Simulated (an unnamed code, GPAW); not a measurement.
# How YFeS3 (model structure) absorbs and reflects light

Aim: the dielectric function of YFeS3 (model structure), and the optical constants that follow from it. The cell was made here by substitution or stacking, whether or not such a phase is known. It was built so: All La replaced by Y and O replaced by S in the Pm-3m structure of LaFeO3. The cell is first relaxed with the unnamed code.

Method: DFT, RPBE, plane-wave PAW (GPAW data sets), scalar-relativistic, RPA, optical limit, in GPAW 26.7.0.

## Step 1: The starting structure

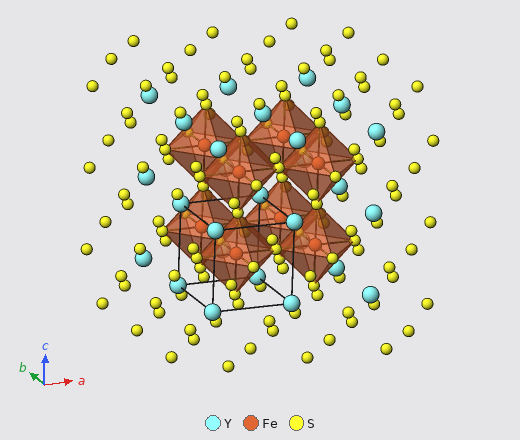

Start, viewed slightly off an axis; yttrium teal, iron orange, sulfur yellow. 2×2×2 cells are drawn. Some periodic images of atoms are drawn too.

## Step 2: Relaxation

The structure was built or cut out here, so it is relaxed before any spectrum is computed.

This step: DFT, RPBE, plane-wave PAW, default files, scalar-relativistic, relaxation (unnamed code).

File input.yaml:

```yaml
crystal:
  lattice:
    - [4.54195531, 0.0, 0.0]
    - [0.0, 4.54195531, 0.0]
    - [0.0, 0.0, 4.54195531]
  atoms:
    - { symbol: "Y", position: [0.0, 0.0, 0.0] }
    - { symbol: Fe, position: [0.5, 0.5, 0.5], spin: 3.0 }
    - { symbol: S, position: [0.5, 0.0, 0.5] }
    - { symbol: S, position: [0.0, 0.5, 0.5] }
    - { symbol: S, position: [0.5, 0.5, 0.0] }
magnetization:
  spin_polarized: true
kpoints:
  mp_grid: { grid: [5, 5, 5] }
scf:
  occupations: { method: fermi_dirac, width: 0.05 }
hamiltonian:
  xc: rpbe
output:
  forces: true
  stress: true
relax:
  f_tol: 0.02
  max_steps: 50
  cell: {}
```

On the command line:

```sh
dft run input.yaml --threads 1 --pin off --max-ram 4096MiB --backend cpu --events-out ev --progress --plain --runs-dir out
```

Numbers of over 12 decimals in the logs are rounded to 6 here.

Output:

```text
Engine: dft, aarch64-unknown-linux-gnu
Pseudopotentials: kind: paw
Pseudopotential: Y, paw, valence charge 11, recommended cutoff 420 eV (normal), Y.paw
Pseudopotential: Fe, paw, valence charge 16, recommended cutoff 420 eV (normal), Fe.paw
Pseudopotential: S, paw, valence charge 6, recommended cutoff 420 eV (normal), S.paw
Functional definition: RPBE
  parameter kappa = 0.804
  parameter beta = 0.066725
  exchange = rpbe_x(kappa = kappa, mu = beta*pi^2/3)
  correlation = pbe_c(beta = beta)
Crystal: 5 atoms, lattice volume = 93.698 Å³
Basis set: ecut = 420 eV, 1839 PW (Γ), exchange–correlation on 64×64×64 points (8 copies of the dense FFT grid, shifted against one another)
Bands: 29, of which v1, the nominal top of the filled ones, is band 23 counted from 1 (22 counted from 0)
Symmetry: 48 space group operations
Space group: Pm-3m (ITA 221), of the structure as read, at distance tolerance 4.5e-5 Å
Magnetic group: BNS 221.92 (UNI 1594), of the structure as read, at distance tolerance 4.5e-5 Å
k-points: 10 of 125
Non-local potential: Y, projectors of the file, l = 0: 3, l = 1: 2, l = 2: 2, l = 3: 1
Non-local potential: Fe, projectors of the file, l = 0: 3, l = 1: 2, l = 2: 3, l = 3: 1
Non-local potential: S, projectors of the file, l = 0: 2, l = 1: 2, l = 2: 2
PAW form: soft (Blöchl's): semilocal exchange-correlation on the pseudo side does not see the compensation charge
PAW frozen core: Y, regenerated for the run's functional, and the local potential with it (the file was generated under x = pbe(κ = 0.804, μ = 0.219515), c = pbe(β = 0.066725))
PAW frozen core: Fe, regenerated for the run's functional, and the local potential with it (the file was generated under x = pbe(κ = 0.804, μ = 0.219515), c = pbe(β = 0.066725))
PAW frozen core: S, regenerated for the run's functional, and the local potential with it (the file was generated under x = pbe(κ = 0.804, μ = 0.219515), c = pbe(β = 0.066725))
PAW one-centre angular grid: Y, 590 points (default); XC on 64 Gauss nodes
PAW one-centre angular grid: Fe, 590 points (default); XC on 64 Gauss nodes
PAW one-centre angular grid: S, 110 points (default); XC on 64 Gauss nodes
Initial density: superposition of atomic densities (chi_scale 0.1, normalization cell, long waves kept (reshape's long-wave potential 0.00 eV rms))
Starting moments: Σ|m| = 3 μB on 1 of 5 sites
Initial wavefunctions: pseudopotential atomic-orbital guess
Functional: x = rpbe, c = pbe(β = 0.066725)
iter 1 solved again at ethr=3.07e-3 eV; its pass at ethr=3.10e-3 eV (dr2=1.38e0 eV) is discarded
SCF iter   1: F=—  HF=-11060.753875 eV  |F-HF|=—  |Δ(HF+E_count)|=         —  Δρ=2.88e-2 (↑1.56e-2 ↓2.88e-2)  dr2=1.38e0  dr2_m=1.23e-1  M=3.298 μB ∫|m|=3.336 μB  β_m=0.30  ethr=3.07e-3  ⟨swp⟩=1.0  Hψ=3095  notcnv=0
Mixer restart at iter 1: flushing history
preconditioner: auto → Kerker (q_TF=auto, 2.414 Å⁻¹)  [metal: Δε(μ)=0.051 eV  Ē_g=7.044 eV  σ=0.050 eV  W_gap=0.24  n_scr=26 (ndim 8)  ℏωp=20.7 eV  f_vac=0.000  D(μ)=3.43/eV (n_scr^D=26)]
spin=Collinear: Kerker preconditioning applied to the charge; magnetization (m = ρ↑ − ρ↓) channel mixes plain (no charge-response kernel on spin).
SCF iter   2: F=—  HF=-11060.339810 eV  |F-HF|=—  |Δ(HF+E_count)|=   4.14e-1  Δρ=1.33e-2 (↑1.33e-2 ↓1.31e-2)  dr2=2.41e-1  dr2_m=7.55e-2  M=3.300 μB ∫|m|=3.349 μB  β_m=0.41  ethr=3.06e-3  ⟨swp⟩=2.0  Hψ=838  notcnv=0  defer=1
SCF iter   3: F=—  HF=-11060.550837 eV  |F-HF|=—  |Δ(HF+E_count)|=         —  Δρ=9.40e-3 (↑7.19e-3 ↓9.40e-3)  dr2=7.96e-2  dr2_m=3.19e-2  M=3.002 μB ∫|m|=3.130 μB  β_m=0.41  ethr=5.36e-4  ⟨swp⟩=2.8  Hψ=1194  notcnv=0  defer=8
Mixer restart at iter 3: flushing history
SCF iter   4: F=—  HF=-11060.717922 eV  |F-HF|=—  |Δ(HF+E_count)|=   1.67e-1  Δρ=1.39e-2 (↑9.41e-3 ↓1.39e-2)  dr2=8.08e-2  dr2_m=1.02e-1  M=2.771 μB ∫|m|=2.963 μB  β_m=0.70  ethr=1.77e-4  ⟨swp⟩=2.1  Hψ=872  notcnv=0  defer=8
SCF iter   5: F=—  HF=-11060.883711 eV  |F-HF|=—  |Δ(HF+E_count)|=   1.66e-1  Δρ=1.39e-2 (↑1.07e-2 ↓1.39e-2)  dr2=6.67e-2  dr2_m=1.23e-1  M=2.558 μB ∫|m|=2.808 μB  β_m=0.56  ethr=1.77e-4  ⟨swp⟩=2.1  Hψ=937  notcnv=0  defer=9
SCF iter   6: F=—  HF=-11060.883734 eV  |F-HF|=—  |Δ(HF+E_count)|=   2.26e-5  Δρ=1.01e-2 (↑4.79e-3 ↓1.01e-2)  dr2=5.36e-2  dr2_m=4.19e-2  M=2.485 μB ∫|m|=2.744 μB  β_m=0.45  ethr=1.48e-4  ⟨swp⟩=2.3  Hψ=1019  notcnv=0  defer=9
SCF iter   7: F=—  HF=-11060.931249 eV  |F-HF|=—  |Δ(HF+E_count)|=   4.75e-2  Δρ=5.00e-3 (↑5.00e-3 ↓3.36e-3)  dr2=5.84e-3  dr2_m=1.34e-2  M=2.335 μB ∫|m|=2.628 μB  β_m=0.62  ethr=1.19e-4  ⟨swp⟩=2.2  Hψ=1034  notcnv=0  defer=9
SCF iter   8: F=—  HF=-11060.928474 eV  |F-HF|=—  |Δ(HF+E_count)|=   2.77e-3  Δρ=4.51e-3 (↑8.42e-4 ↓4.51e-3)  dr2=1.89e-2  dr2_m=4.57e-3  M=2.213 μB ∫|m|=2.523 μB  β_m=0.83  ethr=1.30e-5  ⟨swp⟩=2.1  Hψ=1250  notcnv=0  defer=10
SCF iter   9: F=—  HF=-11060.933949 eV  |F-HF|=—  |Δ(HF+E_count)|=   5.47e-3  Δρ=9.70e-4 (↑9.70e-4 ↓5.41e-4)  dr2=1.69e-4  dr2_m=4.73e-4  M=2.235 μB ∫|m|=2.543 μB  β_m=0.83  ethr=1.30e-5  ⟨swp⟩=2.0  Hψ=1005  notcnv=0  defer=10
SCF iter  10: F=—  HF=-11060.934050 eV  |F-HF|=—  |Δ(HF+E_count)|=   1.01e-4  Δρ=3.73e-4 (↑3.73e-4 ↓3.00e-4)  dr2=1.08e-5  dr2_m=9.55e-5  M=2.233 μB ∫|m|=2.539 μB  β_m=0.91  ethr=3.76e-7  ⟨swp⟩=2.0  Hψ=1055  notcnv=0  defer=10
SCF iter  11: F=—  HF=-11060.934144 eV  |F-HF|=—  |Δ(HF+E_count)|=   9.40e-5  Δρ=7.85e-5 (↑7.85e-5 ↓6.08e-5)  dr2=1.19e-5  dr2_m=1.19e-6  M=2.230 μB ∫|m|=2.535 μB  β_m=0.96  ethr=2.39e-8  ⟨swp⟩=2.0  Hψ=1038  notcnv=0  defer=10
SCF iter  12: F=—  HF=-11060.934145 eV  |F-HF|=—  |Δ(HF+E_count)|=   1.33e-6  Δρ=2.43e-5 (↑8.79e-6 ↓2.43e-5)  dr2=1.62e-7  dr2_m=1.30e-7  M=2.229 μB ∫|m|=2.534 μB  β_m=0.98  ethr=2.39e-8  ⟨swp⟩=2.0  Hψ=778  notcnv=0  defer=10
SCF iter  13: F=—  HF=-11060.934145 eV  |F-HF|=—  |Δ(HF+E_count)|=   2.08e-7  Δρ=4.16e-5 (↑1.41e-5 ↓4.16e-5)  dr2=9.27e-7  dr2_m=6.02e-7  M=2.229 μB ∫|m|=2.533 μB  β_m=0.98  ethr=3.60e-10  ⟨swp⟩=2.3  Hψ=1104  notcnv=0  defer=10
SCF iter  14: F=—  HF=-11060.934145 eV  |F-HF|=—  |Δ(HF+E_count)|=   1.32e-7  Δρ=2.31e-6 (↑8.71e-7 ↓2.31e-6)  dr2=3.85e-9  dr2_m=1.38e-9  M=2.229 μB ∫|m|=2.534 μB  β_m=0.99  ethr=3.60e-10  ⟨swp⟩=2.0  Hψ=1022  notcnv=0  defer=10
SCF iter  15: F=-11060.934145 eV  HF=-11060.934145 eV  |F-HF|=5.72e-9  |Δ(HF+E_count)|=   5.02e-9  Δρ=1.72e-6 (↑8.45e-7 ↓1.72e-6)  dr2=6.21e-9  dr2_m=1.97e-10  M=2.229 μB ∫|m|=2.534 μB  ethr=8.55e-12  ⟨swp⟩=1.0  Hψ=1694  notcnv=0
SCF 1 converged in 15 iterations: F = -11060.934145 eV  dr2 = 6.21e-9
[...]
SCF iter   3: F=—  HF=-11060.936775 eV  |F-HF|=—  |Δ(HF+E_count)|=   2.58e-5  Δρ=1.34e-4 (↑1.15e-4 ↓1.34e-4)  dr2=3.74e-6  dr2_m=1.28e-5  M=2.262 μB ∫|m|=2.569 μB  β_m=0.71  ethr=8.65e-8  ⟨swp⟩=2.0  Hψ=1025  notcnv=0
SCF iter   4: F=—  HF=-11060.936803 eV  |F-HF|=—  |Δ(HF+E_count)|=   2.80e-5  Δρ=1.37e-4 (↑1.03e-4 ↓1.37e-4)  dr2=3.99e-6  dr2_m=1.23e-5  M=2.264 μB ∫|m|=2.571 μB  β_m=0.42  ethr=8.30e-9  ⟨swp⟩=2.0  Hψ=1033  notcnv=0
SCF iter   5: F=—  HF=-11060.936818 eV  |F-HF|=—  |Δ(HF+E_count)|=   1.50e-5  Δρ=1.08e-4 (↑1.08e-4 ↓1.06e-4)  dr2=1.22e-6  dr2_m=9.81e-6  M=2.266 μB ∫|m|=2.573 μB  β_m=0.33  ethr=8.30e-9  ⟨swp⟩=2.0  Hψ=935  notcnv=0
SCF iter   6: F=—  HF=-11060.936824 eV  |F-HF|=—  |Δ(HF+E_count)|=   5.73e-6  Δρ=3.95e-5 (↑3.67e-5 ↓3.95e-5)  dr2=6.50e-7  dr2_m=1.04e-6  M=2.268 μB ∫|m|=2.575 μB  β_m=0.77  ethr=2.70e-9  ⟨swp⟩=2.1  Hψ=1064  notcnv=0
SCF iter   7: F=—  HF=-11060.936830 eV  |F-HF|=—  |Δ(HF+E_count)|=   6.38e-6  Δρ=1.17e-5 (↑1.17e-5 ↓9.86e-6)  dr2=3.06e-7  dr2_m=4.05e-8  M=2.272 μB ∫|m|=2.578 μB  β_m=0.89  ethr=1.44e-9  ⟨swp⟩=2.9  Hψ=1190  notcnv=0
SCF iter   8: F=—  HF=-11060.936830 eV  |F-HF|=—  |Δ(HF+E_count)|=   1.67e-7  Δρ=1.14e-5 (↑1.75e-6 ↓1.14e-5)  dr2=1.47e-7  dr2_m=2.77e-8  M=2.272 μB ∫|m|=2.579 μB  β_m=0.94  ethr=6.81e-10  ⟨swp⟩=2.0  Hψ=701  notcnv=0
SCF iter   9: F=-11060.936831 eV  HF=-11060.936831 eV  |F-HF|=6.68e-8  |Δ(HF+E_count)|=   3.73e-7  Δρ=7.27e-6 (↑1.16e-6 ↓7.27e-6)  dr2=7.22e-8  dr2_m=9.47e-9  M=2.272 μB ∫|m|=2.578 μB  ethr=3.28e-10  ⟨swp⟩=2.2  Hψ=2174  notcnv=0
SCF 3 converged in 9 iterations: F = -11060.936831 eV  dr2 = 7.22e-8
relax step   3: F+E_penalty+E_count = -11060.93683079 eV  Δ(F+E_penalty+E_count) = -2.010e-4 eV  max|allowed force component| = 5.576e-29 eV/Å  Δτ_max = 0.0000 Å  P = +0.014 GPa  Ω = 94.713 Å³  energy of the carried Pulay correction = -1.180e-4 eV  (9 SCF iters, dr2 threshold 1.55e-7 eV, accepted)
Initial wavefunctions: pseudopotential atomic-orbital guess (no wavefunctions were taken with the density)
iter 1 solved again at ethr=1.29e-7 eV; its pass at ethr=3.10e-3 eV (dr2=5.80e-5 eV) is discarded
SCF iter   1: F=—  HF=-11060.936858 eV  |F-HF|=—  |Δ(HF+E_count)|=         —  Δρ=5.09e-5 (↑5.09e-5 ↓3.81e-5)  dr2=1.83e-7  dr2_m=3.94e-8  M=2.271 μB ∫|m|=2.578 μB  β_m=0.65  ethr=1.29e-7  ⟨swp⟩=3.0  Hψ=3982  notcnv=0
preconditioner: auto → Kerker (q_TF=auto, 2.147 Å⁻¹)  [metal: Δε(μ)=0.175 eV  Ē_g=6.983 eV  σ=0.050 eV  W_gap=0.49  n_scr=18 (ndim 8)  ℏωp=20.5 eV  f_vac=0.000  D(μ)=3.60/eV (n_scr^D=26)]
spin=Collinear: Kerker preconditioning applied to the charge; magnetization (m = ρ↑ − ρ↓) channel mixes plain (no charge-response kernel on spin).
SCF iter   2: F=—  HF=-11060.936945 eV  |F-HF|=—  |Δ(HF+E_count)|=   8.66e-5  Δρ=1.85e-5 (↑1.85e-5 ↓1.37e-5)  dr2=3.75e-8  dr2_m=7.17e-9  M=2.272 μB ∫|m|=2.578 μB  β_m=0.65  ethr=4.06e-10  ⟨swp⟩=2.0  Hψ=946  notcnv=0
SCF iter   3: F=—  HF=-11060.936958 eV  |F-HF|=—  |Δ(HF+E_count)|=   1.26e-5  Δρ=3.07e-6 (↑1.57e-6 ↓3.07e-6)  dr2=1.08e-8  dr2_m=8.19e-10  M=2.272 μB ∫|m|=2.578 μB  β_m=0.57  ethr=8.33e-11  ⟨swp⟩=2.2  Hψ=926  notcnv=0
SCF iter   4: F=—  HF=-11060.936958 eV  |F-HF|=—  |Δ(HF+E_count)|=   2.38e-8  Δρ=2.44e-6 (↑1.71e-6 ↓2.44e-6)  dr2=8.08e-10  dr2_m=3.53e-9  M=2.272 μB ∫|m|=2.578 μB  β_m=0.78  ethr=2.39e-11  ⟨swp⟩=2.0  Hψ=1020  notcnv=0
SCF iter   5: F=—  HF=-11060.936955 eV  |F-HF|=—  |Δ(HF+E_count)|=   2.91e-6  Δρ=2.56e-6 (↑1.70e-6 ↓2.56e-6)  dr2=1.30e-9  dr2_m=3.81e-9  M=2.272 μB ∫|m|=2.578 μB  β_m=0.78  ethr=1.80e-12  ⟨swp⟩=2.1  Hψ=1001  notcnv=0
SCF iter   6: F=—  HF=-11060.936955 eV  |F-HF|=—  |Δ(HF+E_count)|=   4.07e-9  Δρ=2.70e-6 (↑2.70e-6 ↓1.19e-6)  dr2=3.14e-9  dr2_m=2.36e-9  M=2.272 μB ∫|m|=2.578 μB  β_m=0.76  ethr=1.80e-12  ⟨swp⟩=3.0  Hψ=1239  notcnv=0
SCF iter   7: F=—  HF=-11060.936955 eV  |F-HF|=—  |Δ(HF+E_count)|=   1.65e-8  Δρ=1.70e-6 (↑1.70e-6 ↓1.54e-6)  dr2=6.32e-9  dr2_m=2.72e-11  M=2.272 μB ∫|m|=2.578 μB  β_m=0.88  ethr=1.80e-12  ⟨swp⟩=2.8  Hψ=1194  notcnv=0
SCF iter   8: F=—  HF=-11060.936955 eV  |F-HF|=—  |Δ(HF+E_count)|=   2.37e-8  Δρ=4.42e-7 (↑8.46e-8 ↓4.42e-7)  dr2=2.56e-10  dr2_m=3.52e-11  M=2.272 μB ∫|m|=2.578 μB  β_m=0.94  ethr=1.80e-12  ⟨swp⟩=3.0  Hψ=1188  notcnv=0
SCF iter   9: F=—  HF=-11060.936955 eV  |F-HF|=—  |Δ(HF+E_count)|=  4.31e-10  Δρ=2.18e-7 (↑6.64e-8 ↓2.18e-7)  dr2=2.99e-11  dr2_m=1.62e-11  M=2.272 μB ∫|m|=2.578 μB  β_m=0.97  ethr=1.00e-12  ⟨swp⟩=2.0  Hψ=833  notcnv=0
SCF iter  10: F=-11060.936955 eV  HF=-11060.936955 eV  |F-HF|=3.64e-12  |Δ(HF+E_count)|=  7.46e-11  Δρ=2.87e-8 (↑1.35e-8 ↓2.87e-8)  dr2=1.89e-13  dr2_m=2.44e-13  M=2.272 μB ∫|m|=2.578 μB  ethr=1.00e-12  ⟨swp⟩=3.0  Hψ=2053  notcnv=0
SCF 4 converged in 10 iterations: F = -11060.936955 eV  dr2 = 1.89e-13
relax step   4: F+E_penalty+E_count = -11060.93695469 eV  Δ(F+E_penalty+E_count) = -1.239e-4 eV  max|allowed force component| = 2.364e-29 eV/Å  Δτ_max = 0.0000 Å  P = +0.014 GPa  Ω = 94.713 Å³  stress off target by 1.38e-2 GPa  SCF on the basis re-selected at this cell (its energy is not comparable with the rows above)  (10 SCF iters)
basis re-selected at this cell: Δ(F+E_penalty+E_count) = -1.239e-4 eV, ΔP = -0.001 GPa vs the last step (what re-selecting the basis moved, of the pressure what is left beyond the Pulay correction that the steps carried, after the strain that the cell walked since its last selection, with what the two solves' SCF thresholds leave and, on support functions, any second-order correction that the steps lacked; it is no m [...]
SCF converged after 10 iterations
Magnetization: 2.2717 μB (23.6359 up, 21.3641 down)
Absolute magnetization: 2.5767 μB (∫|ρ↑−ρ↓|, with the PAW one-centre terms)
Spin contamination: 0.0843 ħ² per cell (⟨S²⟩ above its minimum at these occupations)
Per-site moments (μB) at R_I (Å): [(0.020236, 1.329574), (2.061158, 0.940151), (0.010903, 0.940151), (0.010903, 0.940151), (0.010903, 0.940151)]
Free energy (F): -11060.936955 eV
Harris-Foulkes:  -11060.936955 eV  (|F-HF|=3.64e-12)
Internal energy: -11060.904894 eV  (E = F + TS)
E sigma→0 (E₀):  -11060.920925 eV
Entropy (-TS):   -0.032060 eV (-6.412 meV/atom)
Fermi energy:    10.312870 eV
--- Per-component energies (eV) ---
  E_band       = -420.203443
  E_kinetic    = 972.334595
  E_local      = -4270.072014  (includes V_loc(G=0)·N_el)
  E_nonlocal   = 352.267782
  E_hartree    = 1751.185856
  E_xc         = -583.501559
  E_vxc        = -612.834036  (∫ρ·V_xc dr)
  E_paw        = -6013.129558  (= ΣΔE_a)
  E_vpaw       = -364.272348  (= ΣTr[D̂ρ^β])
  E_aug_tail   = 0.000877  (compensation charges beyond the density's cutoff)
  E_ewald      = -3269.761137
  E_core_change = -0.229736  (= ΣΔE_core)
  E_smearing   = -0.032060  (= −TS)
  E_closure    = 0.000000  (closes the sum)
  Σ components = -11060.936955   (vs F -11060.936955, Δ=0.00e0)
--- Forces (eV/Å), atoms counted from 1 ---
  atom   1  Y     -0.00000000     0.00000000    -0.00000000
  atom   2  Fe     0.00000000    -0.00000000     0.00000000
  atom   3  S      0.00000000     0.00000000     0.00000000
  atom   4  S      0.00000000    -0.00000000    -0.00000000
  atom   5  S     -0.00000000     0.00000000     0.00000000
  max |Σ_I F_I| component: 2.91e-29 eV/Å
--- Stress (GPa, compression-positive) ---
        0.013822      -0.000000      -0.000000
       -0.000000       0.013822      -0.000000
       -0.000000      -0.000000       0.013822
  P = ⅓ Tr σ = 0.0138 GPa (0.138 kbar)
--- Relaxed structure (3 steps of the walk, 3 accepted, 1 SCFs on fresh bases) ---
  F+E_penalty+E_count = -11060.93695469 eV   max|allowed force component| = 2.364e-29 eV/Å   (the final SCF, on the basis selected at the relaxed cell)
  cell:  # Å, volume = 94.7133 Å³
    - [4.558307, 0, 0]
    - [0, 4.558307, 0]
    - [0, 0, 4.558307]
  atoms:
    - { symbol: Y, position: [0, 0, 0] }
    - { symbol: Fe, position: [0.5, 0.5, 0.5] }
    - { symbol: S, position: [0.5, 0, 0.5] }
    - { symbol: S, position: [0, 0.5, 0.5] }
    - { symbol: S, position: [0.5, 0.5, 0] }
```

Run time: 17 s. Hardware: 1 thread of Arm Neoverse V2, shared host; peak memory 0.39 GiB.

Relaxation path:

```csv
step,energy less that of the first step (eV),largest force component (eV/Å),pressure (GPa),volume (Å³)
1,0.0000,0.0000,0.89,93.70
2,-0.0025,0.0000,0.25,94.43
3,-0.0027,0.0000,0.01,94.71
4*,-0.0028,0.0000,0.01,94.71
```

Relaxation steps marked * repeat the geometry before them on a plane-wave basis chosen anew for their cell, so energy and pressure can jump there.

The run keeps the 48 symmetry operations that it works with, so distortions that break them were not tested.

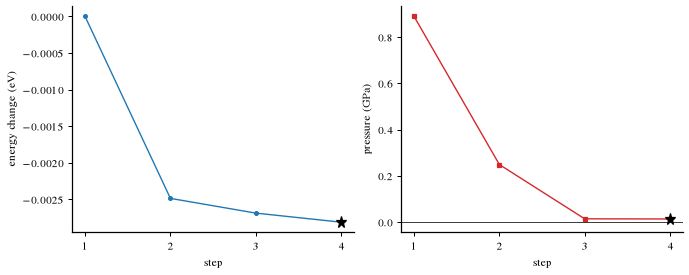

Energy and pressure along the relaxation. Stars mark steps on a basis chosen anew.

```csv
"conventional cell, symmetrised",before,after,change
a (Å),4.542,4.558,+0.4 %
b (Å),4.542,4.558,+0.4 %
c (Å),4.542,4.558,+0.4 %
volume (Å³/atom),18.74,18.94,+1.1 %
```

Final coordinates:

```xyz
5
Lattice="4.5583 0.0000 0.0000 0.0000 4.5583 0.0000 0.0000 0.0000 4.5583" Properties=species:S:1:pos:R:3 pbc="T T T"
Y     0.0000    0.0000    0.0000
Fe    2.2792    2.2792    2.2792
S     2.2792    0.0000    2.2792
S     0.0000    2.2792    2.2792
S     2.2792    2.2792    0.0000
```

The relaxation ends with a pressure of 0.01 GPa.

(Continued in part 2 of 3.)

[Machine, clock and banner lines and Python warnings are left out of the logs.]

[Logs are printed without paths, hosts, clocks, repeated set-up lines and the standing remarks that a program may print on its own settings, such as how far it seeks lower states.]

[Hosts, paths, dates, database ids (printed as entryN), source tags and the programs' standing remarks are cut or masked in the printed files.]
